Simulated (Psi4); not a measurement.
# O3 (SMILES O=[O+][O-]): HF/def2-TZVPP

Aim: the energy change on altering one bond length of O3 at HF/def2-TZVPP, from 2 runs. 

The results are computed with Psi4 1.11.

3 further runs of the same task are left out: 1 that didn't finish, 2 set aside as unsound or not needed.

**What was measured.**

From NIST CCCBDB, for the gas: dipole moment 0.53 D.

The results are compared with them further down.

## (1) The system as given

The species is O3 (3 atoms), meant as a singlet with charge 0. As SMILES, `O=[O+][O-]`. The shape is that of a PBE0-D4/def2-TZVP optimisation.

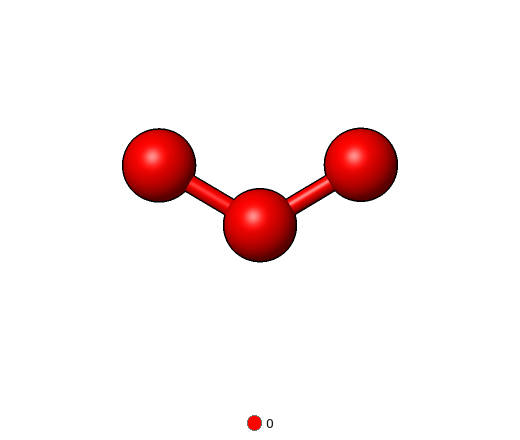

Viewed from a chosen angle; oxygen red.

## (2) Energy and forces at HF/def2-TZVPP

job.json reads:

```json
{
  "schema_name": "qcschema_input",
  "schema_version": 1,
  "molecule": {
    "schema_name": "qcschema_molecule",
    "schema_version": 2,
    "symbols": ["O", "O", "O"],
    "geometry": [1.60381056, -1.01270423, 0.77384285, -0.43255831, -0.60017702, -0.30122234, -1.17125225, 1.61288125, -0.4726205],
    "molecular_charge": 0,
    "molecular_multiplicity": 1,
    "fix_symmetry": "c1"
  },
  "driver": "gradient",
  "model": {
    "method": "scf",
    "basis": "def2-TZVPP"
  },
  "keywords": {
    "puream": true,
    "e_convergence": 1e-09,
    "d_convergence": 1e-08,
    "scf_type": "pk",
    "scf_properties": ["LOWDIN_CHARGES", "MAYER_INDICES", "MULLIKEN_CHARGES"]
  }
}
```

The run is started by

```bash
$ psi4 --qcschema job.json -n 1 --memory 1600MB
```

stdout:

```text
[...]
  Running in c1 symmetry.
[...]
  Nuclear repulsion =   70.641648351295615
[...]
  Multiplicity = 1
[...]
  Nalpha       = 12
  Nbeta        = 12
[...]
    Number of basis functions: 93
[...]
   @RHF iter   1:  -224.20446337781124   -4.23445e-01   7.15543e-03 DIIS/ADIIS
[...]
   @RHF iter  12:  -224.36280830310869   -8.32756e-12   8.78451e-09 DIIS
[...]
    Orbital Energies [Eh]
    ---------------------
    Doubly Occupied:
       1A    -20.921617     2A    -20.700619     3A    -20.700553
       4A     -1.787943     5A     -1.456175     6A     -1.080929
       7A     -0.849056     8A     -0.810209     9A     -0.805125
      10A     -0.564089    11A     -0.545449    12A     -0.490914
[...]
  @RHF Final Energy:  -224.36280830310869
   => Energetics <=
    Nuclear Repulsion Energy =             70.6416483512956148
    One-Electron Energy =                -448.5835571747094832
    Two-Electron Energy =                 153.5791005203051895
    Total Energy =                       -224.3628083031086931
[...]
 Multipole Moments:
 ------------------------------------------------------------------------------------
     Multipole            Electronic (a.u.)      Nuclear  (a.u.)        Total (a.u.)
 ------------------------------------------------------------------------------------
 L = 1.  Multiply by 2.5417464519 to convert [e a0] to [Debye]
 Dipole X            :         -0.2197875            0.0000000           -0.2197875
 Dipole Y            :         -0.2527110            0.0000000           -0.2527110
 Dipole Z            :         -0.0000000            0.0000000           -0.0000000
 Magnitude           :                                                    0.3349170
[...]
  Mulliken Charges: (a.u.)
   Center  Symbol    Alpha    Beta     Spin     Total
       1     O     4.09290  4.09290  0.00000 -0.18581
       2     O     3.81420  3.81420  0.00000  0.37160
       3     O     4.09290  4.09290  0.00000 -0.18579
   Total alpha = 12.00000, Total beta = 12.00000, Total charge =  0.00000
  Lowdin Charges: (a.u.)
   Center  Symbol    Alpha    Beta     Spin     Total
       1     O     4.06290  4.06290  0.00000 -0.12581
       2     O     3.87420  3.87420  0.00000  0.25160
       3     O     4.06290  4.06290  0.00000 -0.12580
[...]
  -Total Gradient:
     Atom            X                  Y                   Z
    ------   -----------------  -----------------  -----------------
       1        0.064316791646    -0.011780455734     0.000000000000
       2       -0.043721791784    -0.050274417294    -0.000000000000
       3       -0.020594999861     0.062054873028     0.000000000000
[...]
```

The result, in JSON:

```text
{
 "driver": "gradient",
 "model": {
  "method": "scf",
  "basis": "def2-TZVPP"
 },
 "success": true,
 "return_result": [0.06431679164598203, -0.01178045573377956, 9.743431709608202e-16, -0.04372179178438451, -0.050274417293847296, -2.61602311714141e-15, -0.020594999860772456, 0.06205487302773116, 1.6416799461087025e-15],
 "properties": {
  "calcinfo_nbasis": 93,
  "calcinfo_nmo": 93,
  "calcinfo_nalpha": 12,
  "calcinfo_nbeta": 12,
  "calcinfo_natom": 3,
  "nuclear_repulsion_energy": 70.64164835129561,
  "return_energy": -224.3628083031087,
  "return_gradient": [0.06431679164598203, -0.01178045573377956, 9.743431709608202e-16, -0.04372179178438451, -0.050274417293847296, -2.61602311714141e-15, -0.020594999860772456, 0.06205487302773116, 1.6416799461087025e-15],
  "scf_one_electron_energy": -448.5835571747095,
  "scf_two_electron_energy": 153.5791005203052,
  "scf_dipole_moment": [-0.21978746718083753, -0.25271100133202695, -1.0914444272847489e-15],
  "scf_total_energy": -224.3628083031087,
  "scf_total_gradient": [0.06431679164598203, -0.01178045573377956, 9.743431709608202e-16, -0.04372179178438451, -0.050274417293847296, -2.61602311714141e-15, -0.020594999860772456, 0.06205487302773116, 1.6416799461087025e-15],
  "scf_iterations": 12
 }
}
```

It took 9.6 s on 1 thread of AMD EPYC 7R43 (Zen 3), shared host; peak memory 0.33 GiB.

## (3) The distorted shape, same level

job.py reads:

```python
import psi4

psi4.set_memory(1600000000)
psi4.set_num_threads(1)
psi4.set_output_file('output.dat', False)

molecule = psi4.geometry("""
O      1.317788    -1.941243     0.518342
O      0.240188    -1.722943    -0.050558
O     -0.619800     0.853500    -0.250100
units angstrom
symmetry c1
""")

psi4.set_options({
    'basis': 'def2-TZVPP',
    'puream': True,
    'e_convergence': 1e-09,
    'd_convergence': 1e-08,
    'scf_type': 'pk',
})

E = psi4.gradient("scf", molecule=molecule)
print('gradient / Eh bohr^-1')
print(E.np.round(6))
for k, v in sorted(psi4.core.scalar_variables().items()):
    print(f'{k:45s} {v:18.10f}')
```

The run is started by

```bash
$ python job.py
```

output.dat:

```text
[...]
  Running in c1 symmetry.
[...]
  Nuclear repulsion =   49.506781083823995
[...]
  Multiplicity = 1
[...]
  Nalpha       = 12
  Nbeta        = 12
[...]
    Number of basis functions: 93
[...]
   @RHF iter   1:  -222.66717313042079    5.22915e-02   1.31127e-02 ADIIS/DIIS
[...]
   @RHF iter  17:  -224.27672447824190   -2.08900e-11   8.16681e-09 DIIS
[...]
    Orbital Energies [Eh]
    ---------------------
    Doubly Occupied:
       1A    -20.741531     2A    -20.737959     3A    -20.707603
       4A     -1.624762     5A     -1.265261     6A     -1.109184
       7A     -0.756246     8A     -0.728015     9A     -0.637940
      10A     -0.588632    11A     -0.584563    12A     -0.477961
[...]
  @RHF Final Energy:  -224.27672447824190
   => Energetics <=
    Nuclear Repulsion Energy =             49.5067810838239950
    One-Electron Energy =                -407.6476981675962179
    Two-Electron Energy =                 133.8641926055303486
    Total Energy =                       -224.2767244782419027
[...]
 Multipole Moments:
 ------------------------------------------------------------------------------------
     Multipole            Electronic (a.u.)      Nuclear  (a.u.)        Total (a.u.)
 ------------------------------------------------------------------------------------
 L = 1.  Multiply by 2.5417464519 to convert [e a0] to [Debye]
 Dipole X            :         -0.0308440            0.0000000           -0.0308440
 Dipole Y            :          0.0239338            0.0000000            0.0239338
 Dipole Z            :         -0.0000000            0.0000000           -0.0000000
 Magnitude           :                                                    0.0390407
[...]
  -Total Gradient:
     Atom            X                  Y                   Z
    ------   -----------------  -----------------  -----------------
       1        0.140247680647    -0.025043553572    -0.000000000000
       2       -0.141479781845     0.028518266007     0.000000000000
       3        0.001232101198    -0.003474712435     0.000000000000
[...]
```

On the terminal:

```text
gradient / Eh bohr^-1
[[ 0.140248 -0.025044 -0.      ]
 [-0.14148   0.028518  0.      ]
 [ 0.001232 -0.003475  0.      ]]
CURRENT ENERGY                                   -224.2767244782
CURRENT REFERENCE ENERGY                         -224.2767244782
DD SOLVATION ENERGY                                 0.0000000000
HF KINETIC ENERGY                                 223.9463126275
HF POTENTIAL ENERGY                              -448.2230371058
HF TOTAL ENERGY                                  -224.2767244782
HF VIRIAL RATIO                                     2.0014754065
NUCLEAR REPULSION ENERGY                           49.5067810838
ONE-ELECTRON ENERGY                              -407.6476981676
PCM POLARIZATION ENERGY                             0.0000000000
PE ENERGY                                           0.0000000000
SCF ITERATION ENERGY                             -224.2767244782
SCF ITERATIONS                                     17.0000000000
SCF TOTAL ENERGY                                 -224.2767244782
TWO-ELECTRON ENERGY                               133.8641926055
```

Wall time 9 s (1 thread of AMD EPYC 7R43 (Zen 3), shared host); peak memory 0.33 GiB.

## (4) Summary of results

Level: HF/def2-TZVPP.

```
                                                         quantity          value
                                        first shape: total energy  -224.36281 Eh
                                       first shape: dipole moment         0.85 D
                                         first shape: HOMO energy      -13.36 eV
                                         first shape: LUMO energy       -0.75 eV
                                       first shape: HOMO–LUMO gap       12.60 eV
                            first shape: largest force on an atom     3.426 eV/Å
                                    distorted shape: total energy  -224.27672 Eh
                                   distorted shape: dipole moment         0.10 D
                                     distorted shape: HOMO energy      -13.01 eV
                                     distorted shape: LUMO energy       -0.45 eV
                                   distorted shape: HOMO–LUMO gap       12.56 eV
                        distorted shape: largest force on an atom     7.422 eV/Å
energy change with the O2–O3 bond stretched from 1.238 to 2.724 Å       2.342 eV
```

With the O2–O3 bond stretched from 1.238 to 2.724 Å the energy rises by 2.34 eV (54 kcal/mol). The first shape isn't relaxed at this level, so the change isn't measured from a minimum. A restricted reference can't describe the breaking bond well at this length. The largest force (first shape) is 3.43 eV/Å: the shape isn't a stationary point for this species at this level. The measured dipole moment is 0.53 D (NIST CCCBDB); the computed value is 0.32 D (61 %) too high.
